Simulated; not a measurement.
# Which axis? Three views of ClF₃

ClF₃ (space group Pnma, No. 62), a = 8.285 Å, b = 5.894 Å and c = 4.201 Å. This is the relaxed structure, by LDA.

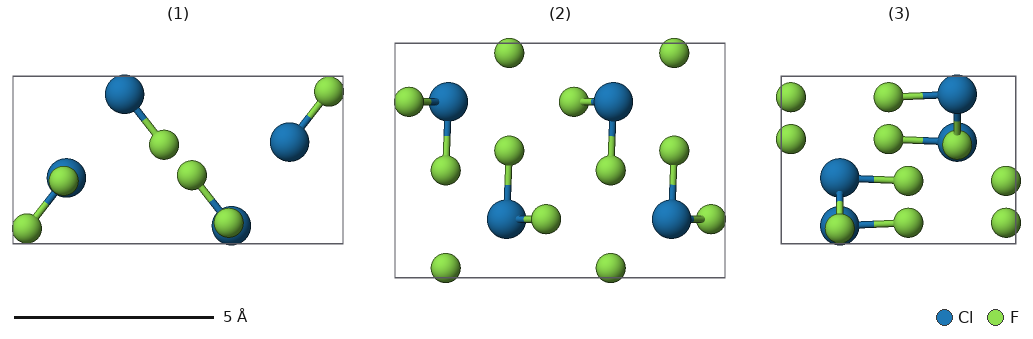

## Read from the plot

1. Panel (1) looks down which axis?
2. Panel (2) looks down which axis?
3. Panel (3) looks down which axis?

## Answers

1. Down b: its outline is spanned by a and c (8.29 by 4.20 Å), which the scale bar confirms.
2. Down c: its outline is spanned by a and b (8.29 by 5.89 Å), which the scale bar confirms.
3. Down a: its outline is spanned by b and c (5.89 by 4.20 Å), which the scale bar confirms.

Whether ClF₃ takes this structure at room conditions isn't tested here.

Measured cost: 6.7 min on 1 thread of Arm Neoverse N1, shared host (cell relaxation, LDA, ClF3, 16 atoms, k-mesh 3×5×6, cutoff 420 eV).
